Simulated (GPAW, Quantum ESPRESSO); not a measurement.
# Be K-edge XANES of Be (Im-3m), part 4 of 4

Aim: the Be K edge of Be (Im-3m) by two routes, a Lanczos recursion (XSpectra) and a sum over empty bands (GPAW), to see which features are robust.

Quantum ESPRESSO 7.5 and GPAW 26.7.0; core-hole supercells, plane-wave PAW LDA.

So far. Step 10 (The field without a hole (GPAW)): The mesh shows no gap, so the system is treated as a metal and the core electron is put at the Fermi level (neutral cell). Step 11 (Spectrum without a core hole, Be atom 1 (GPAW)): Main maxima below 24 eV (height): 1.4 eV (0.71), 4.9 eV (0.88), 6.4 eV (0.92), 11.7 eV (1.36) and 15.6 eV (1.80). 

This is not the structure that Be takes at ambient pressure and room temperature (hexagonal, No. 194); it is a model or a phase of other conditions.

## 13. Spectrum with XCH, Be atom 1 (GPAW) (continued)

Level of this step: X-ray absorption from dipole matrix elements to empty bands, plane-wave PAW LDA (GPAW).

The Be K spectrum, Be atom 1, excited-electron core hole (neutral cell) (energy from the lowest empty level; intensity scaled to a mean of 1 over the first 20 eV):

```csv
E (eV),intensity
-2.0,0.00
-0.5,0.09
1.0,1.08
2.5,1.01
4.0,1.37
5.5,1.16
7.0,1.14
8.5,1.25
10.0,1.53
11.5,1.28
13.0,1.02
14.5,0.97
16.0,0.72
17.5,0.41
19.0,0.20
20.5,0.17
22.0,0.25
23.5,0.39
25.0,0.55
```

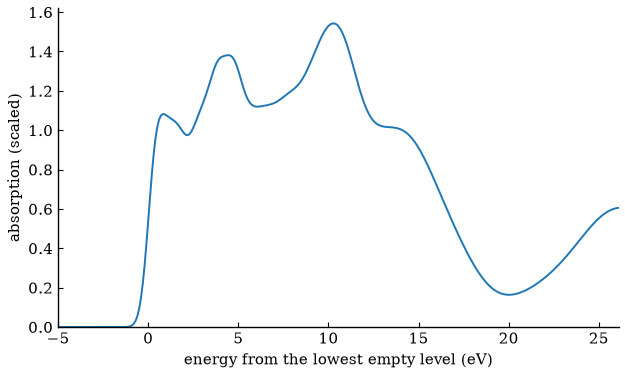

The Be K edge, Be atom 1, excited-electron core hole (neutral cell): main maxima at 0.8, 4.4 and 10.3 eV.

Main maxima below 24 eV (height): 0.8 eV (1.08), 4.4 eV (1.38) and 10.3 eV (1.54). 

The total-energy difference is 115.17 eV. With the free-atom term of -4.44 eV for this edge, the photon energy is 110.73 eV.

## 14. The two programs side by side

The line shapes differ (Lorentzian half width 0.4 eV up to 4 eV, rising linearly to 1.75 eV at 25 eV (not a setting of the program: the run's 0.4 eV curve was folded afterwards with a further Lorentzian above 4 eV), against Gaussian full width 0.9 eV up to 4 eV, rising linearly to 3.5 eV at 25 eV), so both get a further Gaussian of 1.5 eV full width before they are compared; the Lorentzian tails remain.

```csv
E (eV),XSpectra,GPAW
-2.00,0.09,0.00
-1.25,0.16,0.05
-0.50,0.36,0.27
0.25,0.68,0.69
1.00,0.92,0.97
1.75,1.01,1.03
2.50,1.08,1.07
3.25,1.20,1.19
4.00,1.31,1.31
4.75,1.31,1.30
5.50,1.23,1.20
6.25,1.18,1.14
7.00,1.19,1.15
7.75,1.22,1.20
8.50,1.27,1.28
9.25,1.34,1.39
10.00,1.38,1.48
10.75,1.34,1.44
11.50,1.23,1.29
12.25,1.11,1.12
13.00,1.04,1.04
13.75,0.98,1.00
14.50,0.92,0.95
15.25,0.83,0.85
16.00,0.72,0.72
16.75,0.61,0.56
17.50,0.50,0.42
18.25,0.41,0.30
19.00,0.36,0.22
19.75,0.33,0.18
20.50,0.33,0.18
21.25,0.35,0.21
22.00,0.39,0.26
22.75,0.43,0.32
23.50,0.49,0.39
24.25,0.54,0.47
25.00,0.59,0.54
25.75,0.61,0.58
```

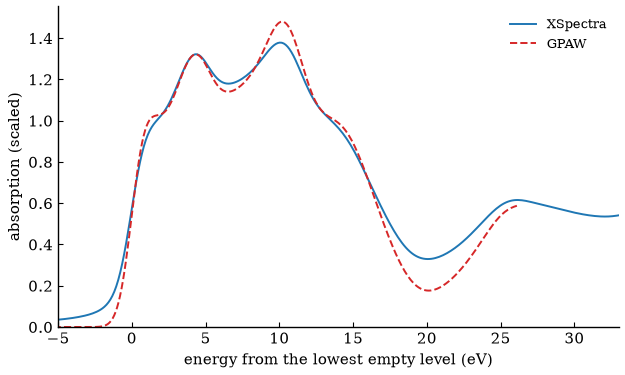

XSpectra and GPAW after a common extra broadening.

```csv
,XSpectra,GPAW
k mesh of the spectrum,8×8×8,8×8×8
cutoff (eV),544,500
"highest intensity below 16 eV after the common broadening, eV (height)",10.0 (1.38),10.2 (1.48)
"zero, corrected photon energy (eV)",110.7,110.7
"core time, hole field and spectrum",21 min,–
```

## 15. What the core hole does

XSpectra's curves. Both curves are counted from their own zero, so only the shift of weight within the empty states shows.

```csv
E (eV),no hole,XCH
-2.0,0.03,0.06
-1.0,0.06,0.13
0.0,0.21,0.56
1.0,0.50,0.94
2.0,0.51,0.96
3.0,0.55,1.10
4.0,0.66,1.26
5.0,0.66,1.25
6.0,0.83,1.14
7.0,0.91,1.14
8.0,0.82,1.21
9.0,0.88,1.33
10.0,1.10,1.51
11.0,1.13,1.51
12.0,1.43,1.12
13.0,1.34,1.07
14.0,1.27,1.06
15.0,1.87,0.98
16.0,2.06,0.77
17.0,1.65,0.56
18.0,0.95,0.37
19.0,0.54,0.22
20.0,0.40,0.22
21.0,0.34,0.25
22.0,0.36,0.33
23.0,0.44,0.41
24.0,0.49,0.55
25.0,0.68,0.83
26.0,0.94,0.80
27.0,1.00,0.66
28.0,0.81,0.64
29.0,0.90,0.61
30.0,0.85,0.57
31.0,0.82,0.56
32.0,0.78,0.53
```

With each curve scaled to its own mean, the area from −2 to 6 eV with the hole is 6.8 against 3.6, and the centre of weight from −1 to 20 eV moves by -2.8 eV: the hole pulls the absorber's empty states down.

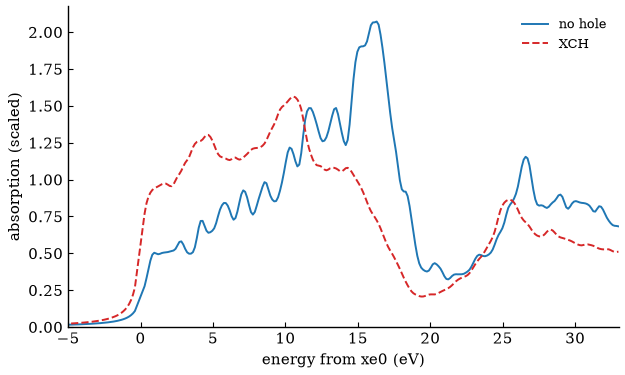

The Be K edge with and without the core hole, each from its own zero; the highest intensity below 16 eV lies at 10.6 eV with the hole.

## 16. Results

| Item | Value |
| --- | --- |
| absorber and edge | Be K, atom 1 of the ground-state input (counted from 1) |
| surroundings | 8 Be at 2.17 Å and 6 Be at 2.51 Å (cube and octahedron, as in bcc, site symmetry m-3m) |
| highest intensity below 16 eV (XSpectra, narrow line) | 10.6 eV above the zero, height 1.56 |
| photon energy of the zero, with the added terms | 110.7 eV (raw 115.1 eV; LDA puts this hole about 2 eV below PBE, itself good to a few eV) |

In words: The two programs agree closely: 5 % r.m.s. remains over the first 14 eV after a relative shift of 0.0 eV, and their photon-energy zeros differ by 0.1 eV. In XSpectra the Be K edge of atom 1, with 8 Be at 2.17 Å and 6 Be at 2.51 Å (cube and octahedron, as in bcc, site symmetry m-3m), has its highest intensity of the first 16 eV at 10.6 eV above the zero, near 121 eV in photon energy (LDA puts this hole about 2 eV below PBE, itself good to a few eV), 1.6 times the mean level of the first 20 eV (Lorentzian half width 0.4 eV). In XSpectra: With each curve scaled to its own mean, the area from −2 to 6 eV with the hole is 6.8 against 3.6, and the centre of weight from −1 to 20 eV moves by -2.8 eV: the hole pulls the absorber's empty states down. In GPAW: With each curve scaled to its own mean, the area from −2 to 6 eV with the hole is 7.0 against 4.0, and the centre of weight from −1 to 20 eV moves by -2.5 eV: the hole pulls the absorber's empty states down. 3 further runs of this session are left out of this account as redundant. The holes are only 5.5 Å apart, so the shape is probably not converged with cell size; no larger cell was run here. The structure is a computed Materials Project entry and may be a hypothetical form.

Measured cost of this study's runs, whether or not they are used above (LDA, Be), all on 4 MPI ranks of Arm Neoverse V2, shared host:

| program | run | atoms | k-mesh | cutoff | spectrum's k-mesh | empty bands | core hole | wall time |
| --- | --- | --- | --- | --- | --- | --- | --- | --- |
| Quantum ESPRESSO's pw.x | SCF | 1 | 15×15×15 | 40 Ry | – | – | – | 1.2 s |
| Quantum ESPRESSO's xspectra.x | absorption spectrum | 1 | 16×16×16 | 40 Ry | – | – | – | 16 s |
| Quantum ESPRESSO's pw.x | SCF | 15 | 6×6×6 | 40 Ry | – | – | XCH | 17 s |
| Quantum ESPRESSO's xspectra.x | absorption spectrum | 15 | 8×8×8 | 40 Ry | – | – | XCH | 5 min |

Each time is that of one step. Some steps read the files of earlier runs, which need not all be listed here.

[Banner, clock and machine lines of the logs are left out without a mark of their own.]

[Logs are printed without paths, hosts, clocks, repeated set-up lines and the standing remarks that a program may print on its own settings, such as how far it seeks lower states.]

[Hosts, paths, dates, database ids (printed as entryN), source tags and the programs' standing remarks are cut or masked in the printed files.]

[Lists of maxima count a maximum above −3 eV only where it reaches 4 % of the highest in the window and stands out from its surroundings by 2 % of it (1.5 % where it reaches 55 %); shoulders and weaker maxima are passed over, and of the rest the first, up to two pre-edge ones and the few strongest are named.]
